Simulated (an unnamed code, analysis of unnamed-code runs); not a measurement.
## SrCl2 (Fm-3m): the host for defect calculations

Aim: the runs on the perfect crystal SrCl2 (Fm-3m) that a defect calculation needs first.

Main program and level: unnamed code; plane-wave PAW DFT, r2SCAN; relaxation of the host's cell and atoms, in the first sound run; inputs show where later runs differ.

## Step 1: The starting structure

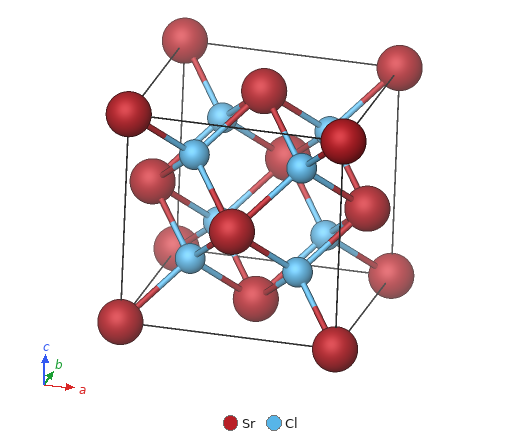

The cell as given, slightly off an axis (strontium red, chlorine blue). This picture shows the conventional cell, with its axes. Some periodic images of atoms are drawn too.

## Step 2: Host cell relaxation

Cell and atoms are relaxed together, until forces and stress fall under their thresholds.

The input, cell/input.yaml:

```yaml
crystal:
  lattice:
    - [0.0, 3.4997473, 3.4997473]
    - [3.4997473, 0.0, 3.4997473]
    - [3.4997473, 3.4997473, 0.0]
  atoms:
    - { symbol: Sr, position: [0.0, 0.0, 0.0] }
    - { symbol: Cl, position: [0.75, 0.75, 0.75] }
    - { symbol: Cl, position: [0.25, 0.25, 0.25] }
basis:
  ecutwfc: 500
  xc_grid: 2
hamiltonian:
  xc: r2scan
kpoints:
  mp_grid: { grid: [7, 7, 7] }
scf:
  occupations: { method: fixed }
  max_iter: 100
relax:
  f_tol: 0.005
  max_steps: 60
  cell: {}
output:
  forces: true
  stress: true
checkpoint:
  write: "../cell.run"
  compress: false
  write_wavefunctions: false
  write_every: 100000
```

Command:

```
$ dft run input.yaml --threads 4 --pin off --max-ram 7536MiB --backend cpu --events-out ev --progress --plain --runs-dir out
```

Numbers of over 12 decimals in the logs are rounded to 6 here.

What it wrote:

```text
[... repeated set-up lines and file paths are left out, and long positions are rounded to six places ...]
Engine: dft, x86_64-unknown-linux-gnu
Pseudopotentials: kind: paw
Pseudopotential: Sr, paw, valence charge 10, recommended cutoff 500 eV (meta_gga), Sr.paw
Pseudopotential: Cl, paw, valence charge 7, recommended cutoff 500 eV (meta_gga), Cl.paw
Functional definition: r2SCAN
  parameter k0 = 0.174
  parameter k1 = 0.065
  parameter a1 = 4.9479
  exchange = r2scan_x(k0 = k0, k1 = k1, a1 = a1)
  correlation = r2scan_c
Crystal: 3 atoms, lattice volume = 85.731 Å³
Basis set: ecut = 500 eV, 2109 PW (Γ), exchange–correlation on 80×80×80 points (8 copies of the dense FFT grid, shifted against one another)
Bands: 16, of which v1, the nominal top of the filled ones, is band 12 counted from 1 (11 counted from 0)
Symmetry: 48 space group operations
Space group: Fm-3m (ITA 225), of the structure as read, at distance tolerance 4.4e-5 Å
k-points: 20 of 343
Non-local potential: Sr, projectors of the file, l = 0: 3, l = 1: 2, l = 2: 2
Non-local potential: Cl, projectors of the file, l = 0: 2, l = 1: 2, l = 2: 2
PAW form: soft (Blöchl's): semilocal exchange-correlation on the pseudo side does not see the compensation charge
PAW frozen core: Sr, regenerated for the run's functional (the file was generated under x = pbe(κ = 0.804, μ = 0.219515), c = pbe(β = 0.066725))
PAW frozen core: Cl, regenerated for the run's functional (the file was generated under x = pbe(κ = 0.804, μ = 0.219515), c = pbe(β = 0.066725))
PAW one-centre angular grid: Sr, 302 points (default); XC on 160 Gauss nodes
PAW one-centre angular grid: Cl, 302 points (default); XC on 160 Gauss nodes
Initial density: superposition of atomic densities (neutral atoms: chi_scale 0, normalization atom), corrected by the library's trained network
Initial wavefunctions: pseudopotential atomic-orbital guess
Functional: x = r2scan, c = r2scan; τ floored in thin density (d = 2e-4 eV/Å³)
SCF iter   1: F=—  HF=-5730.670903 eV  |F-HF|=—  |Δ(HF+E_count)|=         —  Δρ=3.97e-3  dr2=7.78e-3  dr2_τ=7.52e-3  ethr=1.77e-3  ⟨swp⟩=6.7  Hψ=1931  notcnv=0  defer=31
preconditioner: auto → none  [insulator: Δε(μ)=6.003 eV  Ē_g=14.939 eV  n_scr=14 (ndim 8)  ℏωp=18.8 eV  f_vac=0.093  ε∞_Penn≈2.6]
SCF iter   2: F=—  HF=-5730.715665 eV  |F-HF|=—  |Δ(HF+E_count)|=   4.48e-2  Δρ=1.95e-3  dr2=1.64e-3  dr2_τ=1.54e-4  ethr=3.24e-5  ⟨swp⟩=3.0  Hψ=814  notcnv=0  defer=35
SCF iter   3: F=—  HF=-5730.715915 eV  |F-HF|=—  |Δ(HF+E_count)|=   2.49e-4  Δρ=4.96e-4  dr2=1.86e-4  dr2_τ=4.30e-5  ethr=6.84e-6  ⟨swp⟩=3.0  Hψ=600  notcnv=0  defer=38
SCF iter   4: F=—  HF=-5730.715875 eV  |F-HF|=—  |Δ(HF+E_count)|=   4.02e-5  Δρ=6.63e-5  dr2=1.69e-6  dr2_τ=6.66e-7  ethr=7.74e-7  ⟨swp⟩=2.0  Hψ=451  notcnv=0  defer=38
SCF iter   5: F=—  HF=-5730.715888 eV  |F-HF|=—  |Δ(HF+E_count)|=   1.34e-5  Δρ=1.93e-5  dr2=2.00e-7  dr2_τ=3.89e-8  ethr=7.04e-9  ⟨swp⟩=2.0  Hψ=560  notcnv=0  defer=10
SCF iter   6: F=-5730.715888 eV  HF=-5730.715888 eV  |F-HF|=7.68e-9  |Δ(HF+E_count)|=   2.65e-8  Δρ=3.42e-6  dr2=1.27e-8  dr2_τ=8.00e-9  ethr=4.17e-10  ⟨swp⟩=5.0  Hψ=1334  notcnv=0
SCF 1 converged in 6 iterations: F = -5730.715888 eV  dr2 = 1.27e-8
  greatest PAW one-centre occupation: 0.988 electrons in one spin orbital (limit 2), on the Sr atom at site 0 (counted from 0), in its partial waves of l = 0
relax step   1: F+E_penalty+E_count = -5730.71588805 eV  Δ(F+E_penalty+E_count) = +0.000e0 eV  max|allowed force component| = 9.637e-19 eV/Å  Δτ_max = 0.0000 Å  P = -0.080 GPa  Ω = 85.731 Å³  (6 SCF iters, dr2 threshold 1.00e-7 eV, accepted)
[... the SCF cycles and remarks between the steps are left out from here to the last step ...]
relax step   2: F+E_penalty+E_count = -5730.71595042 eV  Δ(F+E_penalty+E_count) = -6.237e-5 eV  max|allowed force component| = 6.072e-18 eV/Å  Δτ_max = 0.0000 Å  P = +0.001 GPa  Ω = 85.546 Å³  energy of the carried Pulay correction = +1.655e-5 eV  (4 SCF iters, dr2 threshold 1.60e-8 eV, accepted)
Initial wavefunctions: pseudopotential atomic-orbital guess (no wavefunctions were taken with the density)
iter 1 solved again at ethr=8.29e-8 eV; its pass at ethr=3.10e-3 eV (dr2=1.99e-5 eV) is discarded
SCF iter   1: F=—  HF=-5730.715917 eV  |F-HF|=—  |Δ(HF+E_count)|=         —  Δρ=4.58e-6  dr2=4.38e-9  dr2_τ=1.20e-8  ethr=8.29e-8  ⟨swp⟩=4.2  Hψ=2995  notcnv=0  defer=37
eigensolver tolerance schedule: the retry pair's looser diagonalisation over-reported the residual by 4543.47 of it (diagonalisation noise at 0.14 of the residual, at the tolerance the schedule requests for it); [...]
SCF iter   2: F=—  HF=-5730.715922 eV  |F-HF|=—  |Δ(HF+E_count)|=   4.59e-6  Δρ=2.43e-6  dr2=9.57e-10  dr2_τ=5.35e-10  ethr=1.82e-11  ⟨swp⟩=3.3  Hψ=755  notcnv=0  defer=35
SCF iter   3: F=—  HF=-5730.715922 eV  |F-HF|=—  |Δ(HF+E_count)|=   2.62e-9  Δρ=6.24e-7  dr2=1.81e-10  dr2_τ=7.57e-11  ethr=3.99e-12  ⟨swp⟩=2.0  Hψ=540  notcnv=0  defer=35
SCF iter   4: F=-5730.715922 eV  HF=-5730.715922 eV  |F-HF|=0.00e0  |Δ(HF+E_count)|=  1.17e-10  Δρ=9.10e-8  dr2=6.10e-12  dr2_τ=1.90e-12  ethr=1.00e-12  ⟨swp⟩=5.0  Hψ=1799  notcnv=0
SCF 3 converged in 4 iterations: F = -5730.715922 eV  dr2 = 6.10e-12
relax step   3: F+E_penalty+E_count = -5730.71592178 eV  Δ(F+E_penalty+E_count) = +2.864e-5 eV  max|allowed force component| = 5.879e-18 eV/Å  Δτ_max = 0.0000 Å  P = +0.001 GPa  Ω = 85.546 Å³  stress off target by 7.99e-4 GPa  SCF on the basis re-selected at this cell (its energy is not comparable with the rows above)  (4 SCF iters)
basis re-selected at this cell: Δ(F+E_penalty+E_count) = +2.864e-5 eV, ΔP = -0.000 GPa vs the last step (what re-selecting the basis moved, of the pressure what is left beyond the Pulay correction that the steps carried, after the strain that the cell walked [...]
SCF converged after 4 iterations
Free energy (F): -5730.715922 eV
Harris-Foulkes:  -5730.715922 eV  (|F-HF|=0.00e0)
Internal energy: -5730.715922 eV  (E = F + TS)
E sigma→0 (E₀):  -5730.715922 eV
Fermi energy:    2.618991 eV
--- Per-component energies (eV) ---
  E_band       = -164.400108
  E_kinetic    = 567.935337
  E_local      = -1184.439223  (includes V_loc(G=0)·N_el)
  E_nonlocal   = 257.763209
  E_hartree    = 325.981404
  E_xc         = -373.231772
  E_vxc        = -448.897757  (∫ρ·V_xc dr)
  E_paw        = -4048.784456  (= ΣΔE_a)
  E_vpaw       = -32.305870  (= ΣTr[D̂ρ^β])
  E_aug_tail   = 0.000070  (compensation charges beyond the density's cutoff)
  E_vtau       = 23.581296  (kinetic-family band-sum trace: ∫τ·v_τ [+ j·A + Jᵃ·Aᵃ] dr)
  E_ewald      = -1275.521641
  E_core_change = -0.418850  (= ΣΔE_core)
  E_smearing   = -0.000000  (= −TS)
  E_closure    = -0.000000  (closes the sum)
  Σ components = -5730.715922   (vs F -5730.715922, Δ=0.00e0)
--- Forces (eV/Å), atoms counted from 1 ---
  atom   1  Sr    -0.00000000     0.00000000    -0.00000000
  atom   2  Cl    -0.00000000    -0.00000000     0.00000000
  atom   3  Cl     0.00000000     0.00000000    -0.00000000
  max |Σ_I F_I| component: 1.73e-18 eV/Å
--- Stress (GPa, compression-positive) ---
        0.000799      -0.000000      -0.000000
       -0.000000       0.000799      -0.000000
       -0.000000      -0.000000       0.000799
  P = ⅓ Tr σ = 0.0008 GPa (0.008 kbar)
--- Relaxed structure (2 steps of the walk, 2 accepted, 1 SCFs on fresh bases) ---
  F+E_penalty+E_count = -5730.71592178 eV   max|allowed force component| = 5.879e-18 eV/Å   (the final SCF, on the basis selected at the relaxed cell)
  cell:  # Å, volume = 85.5464 Å³
    - [0, 3.497227, 3.497227]
    - [3.497227, 0, 3.497227]
    - [3.497227, 3.497227, 0]
  atoms:
    - { symbol: Sr, position: [0, 0, 0] }
    - { symbol: Cl, position: [0.75, 0.75, 0.75] }
    - { symbol: Cl, position: [0.25, 0.25, 0.25] }
```

Run time: 0.99 s. Hardware: 4 threads of AMD EPYC 9R45, shared host; peak memory 0.47 GiB.

Little changed from the start: no atom moved by 0.005 Å and no cell edge by 0.1 %.

This step gave:

- pressure: 7.99e-4 GPa

## Step 3: Primitive cell on a dense mesh

A dense mesh gives the host's converged energy, against which the supercell's sampling is tested.

This step: plane-wave PAW DFT, r2SCAN; single point of the host's primitive cell on a dense mesh (unnamed code).

The input, dense/input.yaml:

```yaml
crystal:
  lattice:
    - [0.0, 3.4972272825, 3.4972272825]
    - [3.4972272825, 0.0, 3.4972272825]
    - [3.4972272825, 3.4972272825, 0.0]
  atoms:
    - { symbol: Sr, position: [0.0, 0.0, 0.0] }
    - { symbol: Cl, position: [0.75, 0.75, 0.75] }
    - { symbol: Cl, position: [0.25, 0.25, 0.25] }
basis:
  ecutwfc: 500
  xc_grid: 2
hamiltonian:
  xc: r2scan
kpoints:
  mp_grid: { grid: [7, 7, 7] }
scf:
  occupations: { method: fermi_dirac, width: 0.01 }
  max_iter: 80
```

What it wrote:

```text
[...]
Crystal: 3 atoms, lattice volume = 85.546 Å³
Basis set: ecut = 500 eV, 2109 PW (Γ), exchange–correlation on 80×80×80 points (8 copies of the dense FFT grid, shifted against one another)
Bands: 16, of which v1, the nominal top of the filled ones, is band 12 counted from 1 (11 counted from 0)
Symmetry: 48 space group operations
[...]
k-points: 20 of 343
[...]
SCF iter   1: F=—  HF=-5730.669730 eV  |F-HF|=—  |Δ(HF+E_count)|=         —  Δρ=3.97e-3  dr2=7.87e-3  dr2_τ=7.60e-3  ethr=1.77e-3  ⟨swp⟩=9.6  Hψ=2358  notcnv=0
[...]
SCF iter   6: F=-5730.715922 eV  HF=-5730.715922 eV  |F-HF|=1.34e-10  |Δ(HF+E_count)|=   5.47e-8  Δρ=1.76e-6  dr2=2.04e-9  dr2_τ=1.69e-9  ethr=3.47e-10  ⟨swp⟩=1.0  Hψ=950  notcnv=0
SCF 1 converged in 6 iterations: F = -5730.715922 eV  dr2 = 2.04e-9
[...]
SCF converged after 6 iterations
Free energy (F): -5730.715922 eV
[...]
Internal energy: -5730.715922 eV  (E = F + TS)
E sigma→0 (E₀):  -5730.715922 eV
Fermi energy:    5.618159 eV
[...]
```

Wall time 0.36 s (4 threads); peak memory 0.43 GiB; 1.1 s of CPU time.

The column dr2 measures how far the density is from self-consistency, as an energy; F and HF (Harris–Foulkes) agree once it is small.

## Step 4: Self-consistent run

This step: plane-wave PAW DFT, r2SCAN; single point of the defect-free supercell, a test of its k-points (unnamed code).

System of this step: SrCl2 (Fm-3m). The cell holds 48 atoms: 16 Sr and 32 Cl. Its edges and angles: a = 12.115 Å, b = 12.115 Å, c = 12.115 Å, α = 109.5°, β = 109.5°, γ = 109.5°.

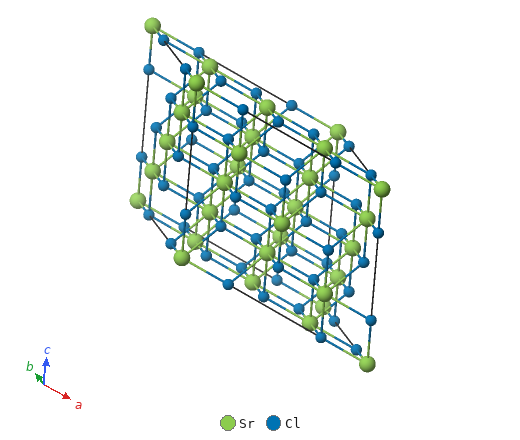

The cell of this step (strontium green, chlorine blue). Some periodic images of atoms are drawn too.

The input, pristine.sampling/input.yaml:

```yaml
crystal:
  lattice:
    - [-6.994454565, 6.994454565, 6.994454565]
    - [6.994454565, -6.994454565, 6.994454565]
    - [6.994454565, 6.994454565, -6.994454565]
  atoms:
    - { symbol: Sr, position: [0.0, 0.0, 0.0] }
    - { symbol: Sr, position: [0.0, 0.25, 0.75] }
    - { symbol: Sr, position: [0.0, 0.5, 0.5] }
    - { symbol: Sr, position: [0.0, 0.75, 0.25] }
    - { symbol: Sr, position: [0.25, 0.0, 0.75] }
    - { symbol: Sr, position: [0.25, 0.25, 0.5] }
    - { symbol: Sr, position: [0.25, 0.5, 0.25] }
    - { symbol: Sr, position: [0.25, 0.75, 0.0] }
    - { symbol: Sr, position: [0.5, 0.0, 0.5] }
    - { symbol: Sr, position: [0.5, 0.25, 0.25] }
    - { symbol: Sr, position: [0.5, 0.5, 0.0] }
    - { symbol: Sr, position: [0.5, 0.75, 0.75] }
    - { symbol: Sr, position: [0.75, 0.0, 0.25] }
    - { symbol: Sr, position: [0.75, 0.25, 0.0] }
    - { symbol: Sr, position: [0.75, 0.5, 0.75] }
    - { symbol: Sr, position: [0.75, 0.75, 0.5] }
    - { symbol: Cl, position: [0.0, 0.0, 0.25] }
    - { symbol: Cl, position: [0.0, 0.25, 0.0] }
    - { symbol: Cl, position: [0.0, 0.5, 0.75] }
    - { symbol: Cl, position: [0.0, 0.75, 0.5] }
    - { symbol: Cl, position: [0.25, 0.0, 0.0] }
    - { symbol: Cl, position: [0.25, 0.25, 0.75] }
    - { symbol: Cl, position: [0.25, 0.5, 0.5] }
    - { symbol: Cl, position: [0.25, 0.75, 0.25] }
    - { symbol: Cl, position: [0.5, 0.0, 0.75] }
    - { symbol: Cl, position: [0.5, 0.25, 0.5] }
    - { symbol: Cl, position: [0.5, 0.5, 0.25] }
    - { symbol: Cl, position: [0.5, 0.75, 0.0] }
    - { symbol: Cl, position: [0.75, 0.0, 0.5] }
    - { symbol: Cl, position: [0.75, 0.25, 0.25] }
    - { symbol: Cl, position: [0.75, 0.5, 0.0] }
    - { symbol: Cl, position: [0.75, 0.75, 0.75] }
    - { symbol: Cl, position: [0.0, 0.0, 0.75] }
    - { symbol: Cl, position: [0.0, 0.25, 0.5] }
    - { symbol: Cl, position: [0.0, 0.5, 0.25] }
    - { symbol: Cl, position: [0.0, 0.75, 0.0] }
    - { symbol: Cl, position: [0.25, 0.0, 0.5] }
    - { symbol: Cl, position: [0.25, 0.25, 0.25] }
    - { symbol: Cl, position: [0.25, 0.5, 0.0] }
    - { symbol: Cl, position: [0.25, 0.75, 0.75] }
    - { symbol: Cl, position: [0.5, 0.0, 0.25] }
    - { symbol: Cl, position: [0.5, 0.25, 0.0] }
    - { symbol: Cl, position: [0.5, 0.5, 0.75] }
    - { symbol: Cl, position: [0.5, 0.75, 0.5] }
    - { symbol: Cl, position: [0.75, 0.0, 0.0] }
    - { symbol: Cl, position: [0.75, 0.25, 0.75] }
    - { symbol: Cl, position: [0.75, 0.5, 0.5] }
    - { symbol: Cl, position: [0.75, 0.75, 0.25] }
basis:
  ecutwfc: 500
  xc_grid: 2
hamiltonian:
  xc: r2scan
kpoints:
  mp_grid: { grid: [1, 1, 1] }
scf:
  occupations: { method: fermi_dirac, width: 0.01 }
  max_iter: 80
```

What it wrote:

```text
[...]
Crystal: 48 atoms, lattice volume = 1368.742 Å³
Basis set: ecut = 500 eV, 34881 PW (Γ), exchange–correlation on 180×180×180 points (8 copies of the dense FFT grid, shifted against one another)
Bands: 240, of which v1, the nominal top of the filled ones, is band 192 counted from 1 (191 counted from 0)
Symmetry: 768 space group operations
[...]
k-points: 1
[...]
SCF iter   1: F=—  HF=-91690.538254 eV  |F-HF|=—  |Δ(HF+E_count)|=         —  Δρ=3.95e-3  dr2=1.26e-1  dr2_τ=1.25e-1  ethr=1.77e-3  ⟨swp⟩=14.0  Hψ=1534  notcnv=0  defer=3
[...]
SCF iter   3: F=—  HF=-91691.271329 eV  |F-HF|=—  |Δ(HF+E_count)|=   9.29e-4  Δρ=2.33e-4  dr2=6.75e-4  dr2_τ=1.49e-4  ethr=1.04e-5  ⟨swp⟩=3.0  Hψ=379  notcnv=0  defer=26
automatic band count: iteration 3 solves 222 bands in place of 240: the levels show a gap, and the empty bands left out lie too high to hold charge; the band table lists the bands solved (type scf.n_extra_bands for more)
SCF iter   4: F=—  HF=-91691.269460 eV  |F-HF|=—  |Δ(HF+E_count)|=   1.87e-3  Δρ=5.62e-5  dr2=4.25e-5  dr2_τ=1.19e-5  ethr=1.76e-7  ⟨swp⟩=2.0  Hψ=392  notcnv=0  defer=26
[...]
SCF iter   6: F=-91691.269491 eV  HF=-91691.269491 eV  |F-HF|=8.58e-8  |Δ(HF+E_count)|=   2.45e-6  Δρ=2.70e-6  dr2=2.00e-7  dr2_τ=2.41e-8  ethr=2.60e-10  ⟨swp⟩=3.0  Hψ=496  notcnv=0
SCF 1 converged in 6 iterations: F = -91691.269491 eV  dr2 = 2.00e-7
[...]
SCF converged after 6 iterations
Free energy (F): -91691.269491 eV
[...]
Internal energy: -91691.269491 eV  (E = F + TS)
E sigma→0 (E₀):  -91691.269491 eV
Fermi energy:    5.633707 eV
[...]
```

Run time: 3.3 s. Hardware: 4 threads; peak memory 1.9 GiB.

This step gave:

```
energy over dense mesh : 0.003860 eV/atom
```

## Step 5: Defect free supercell relaxed from its symmetric sites

This cell, the one that will hold the defects, is built from the relaxed host. Symmetry fixes every atom, so this run gives the energy of the symmetric cell at the supercell's k-points, the reference for the test of stability.

This step: plane-wave PAW DFT, r2SCAN; relaxation of the defect-free supercell from its symmetric sites (unnamed code).

pristine.symmetric/input.yaml, as its differences from pristine.sampling/input.yaml of step 4:

```diff
@@ -64 +64,12 @@
   max_iter: 80
+output:
+  forces: true
+relax:
+  f_tol: 0.01
+  max_steps: 60
+  escape_saddle: false
+checkpoint:
+  write: "../pristine.symmetric.run"
+  compress: false
+  write_wavefunctions: false
+  write_every: 100000
```

What it wrote:

```text
[...]
Crystal: 48 atoms, lattice volume = 1368.742 Å³
Basis set: ecut = 500 eV, 34881 PW (Γ), exchange–correlation on 180×180×180 points (8 copies of the dense FFT grid, shifted against one another)
Bands: 240, of which v1, the nominal top of the filled ones, is band 192 counted from 1 (191 counted from 0)
Symmetry: 768 space group operations
[...]
k-points: 1
[...]
SCF iter   1: F=—  HF=-91690.538247 eV  |F-HF|=—  |Δ(HF+E_count)|=         —  Δρ=3.95e-3  dr2=1.26e-1  dr2_τ=1.25e-1  ethr=1.77e-3  ⟨swp⟩=14.0  Hψ=1534  notcnv=0  defer=3
[...]
SCF iter   7: F=-91691.269491 eV  HF=-91691.269491 eV  |F-HF|=1.92e-8  |Δ(HF+E_count)|=   1.25e-7  Δρ=9.42e-7  dr2=1.38e-8  dr2_τ=1.46e-9  ethr=2.60e-11  ⟨swp⟩=4.0  Hψ=706  notcnv=0
SCF 1 converged in 7 iterations: F = -91691.269491 eV  dr2 = 1.38e-8
[...]
relax step   1: F+E_penalty+E_count = -91691.26949133 eV  Δ(F+E_penalty+E_count) = +0.000e0 eV  max|allowed force component| = 3.824e-24 eV/Å  Δτ_max = 0.0000 Å  (7 SCF iters, accepted)
[...]
SCF iter   2: F=-91691.269491 eV  HF=-91691.269491 eV  |F-HF|=9.98e-9  |Δ(HF+E_count)|=   1.11e-8  Δρ=4.96e-7  dr2=4.89e-9  dr2_τ=1.42e-10  ethr=3.60e-12  ⟨swp⟩=3.0  Hψ=529  notcnv=0
SCF 2 converged in 2 iterations: F = -91691.269491 eV  dr2 = 4.89e-9
SCF converged after 2 iterations
Free energy (F): -91691.269491 eV
[...]
Internal energy: -91691.269491 eV  (E = F + TS)
E sigma→0 (E₀):  -91691.269491 eV
Fermi energy:    5.633606 eV
[...]
--- Relaxed structure (1 steps of the walk, 1 accepted, 0 SCFs on fresh bases) ---
  F+E_penalty+E_count = -91691.26949133 eV   max|allowed force component| = 3.824e-24 eV/Å
  atoms:
    - { symbol: Sr, position: [0.0, 0.0, 0.0] }
    - { symbol: Sr, position: [0.0, 0.250000, 0.75] }
    - { symbol: Sr, position: [0.0, 0.5, 0.5] }
    - { symbol: Sr, position: [0.0, 0.75, 0.250000] }
    - { symbol: Sr, position: [0.250000, 0.0, 0.75] }
    - { symbol: Sr, position: [0.25, 0.25, 0.5] }
    - { symbol: Sr, position: [0.250000, 0.5, 0.25] }
    - { symbol: Sr, position: [0.250000, 0.75, 0.0] }
    - { symbol: Sr, position: [0.5, 0.0, 0.5] }
    - { symbol: Sr, position: [0.5, 0.250000, 0.25] }
    - { symbol: Sr, position: [0.5, 0.5, 0.0] }
    - { symbol: Sr, position: [0.5, 0.750000, 0.750000] }
    - { symbol: Sr, position: [0.75, 0.0, 0.250000] }
    - { symbol: Sr, position: [0.75, 0.250000, 0.0] }
    - { symbol: Sr, position: [0.750000, 0.5, 0.750000] }
    - { symbol: Sr, position: [0.750000, 0.750000, 0.5] }
    - { symbol: Cl, position: [0.0, 0.0, 0.25] }
    - { symbol: Cl, position: [0.0, 0.25, 0.0] }
    - { symbol: Cl, position: [0.0, 0.500000, 0.750000] }
    - { symbol: Cl, position: [0.0, 0.750000, 0.500000] }
    - { symbol: Cl, position: [0.25, 0.0, 0.0] }
    - { symbol: Cl, position: [0.25, 0.25, 0.750000] }
    - { symbol: Cl, position: [0.25, 0.500000, 0.5] }
    - { symbol: Cl, position: [0.25, 0.750000, 0.25] }
    - { symbol: Cl, position: [0.500000, 0.0, 0.750000] }
    - { symbol: Cl, position: [0.500000, 0.25, 0.5] }
    - { symbol: Cl, position: [0.5, 0.5, 0.25] }
    - { symbol: Cl, position: [0.500000, 0.750000, 0.0] }
    - { symbol: Cl, position: [0.750000, 0.0, 0.500000] }
    - { symbol: Cl, position: [0.750000, 0.25, 0.25] }
    - { symbol: Cl, position: [0.750000, 0.500000, 0.0] }
    - { symbol: Cl, position: [0.750000, 0.750000, 0.750000] }
    - { symbol: Cl, position: [0.0, 0.0, 0.750000] }
    - { symbol: Cl, position: [0.0, 0.250000, 0.5] }
    - { symbol: Cl, position: [0.0, 0.5, 0.250000] }
    - { symbol: Cl, position: [0.0, 0.750000, 0.0] }
    - { symbol: Cl, position: [0.250000, 0.0, 0.5] }
    - { symbol: Cl, position: [0.25, 0.25, 0.25] }
    - { symbol: Cl, position: [0.250000, 0.5, 0.0] }
    - { symbol: Cl, position: [0.250000, 0.750000, 0.750000] }
    - { symbol: Cl, position: [0.5, 0.0, 0.250000] }
    - { symbol: Cl, position: [0.5, 0.250000, 0.0] }
    - { symbol: Cl, position: [0.5, 0.5, 0.750000] }
    - { symbol: Cl, position: [0.500000, 0.750000, 0.5] }
    - { symbol: Cl, position: [0.750000, 0.0, 0.0] }
    - { symbol: Cl, position: [0.750000, 0.250000, 0.750000] }
    - { symbol: Cl, position: [0.750000, 0.500000, 0.5] }
    - { symbol: Cl, position: [0.750000, 0.750000, 0.25] }
```

It took 5.3 s on 4 threads; peak memory 1.9 GiB; 19 s of CPU time.

The forces vanish from the start, and no atom moves.

(Part 1 of 2 ends here.)

[Logs are printed without paths, hosts, clocks, repeated set-up lines and the standing remarks that a program may print on its own settings, such as how far it seeks lower states.]

[Hosts, paths, dates, database ids (printed as entryN), source tags and the programs' standing remarks are cut or masked in the printed files.]

[Runs of the host that timed out are not shown.]

[For some hosts the program warned that the k-mesh of the response run may be too coarse for force constants and the static dielectric constant; such warnings are not always shown.]
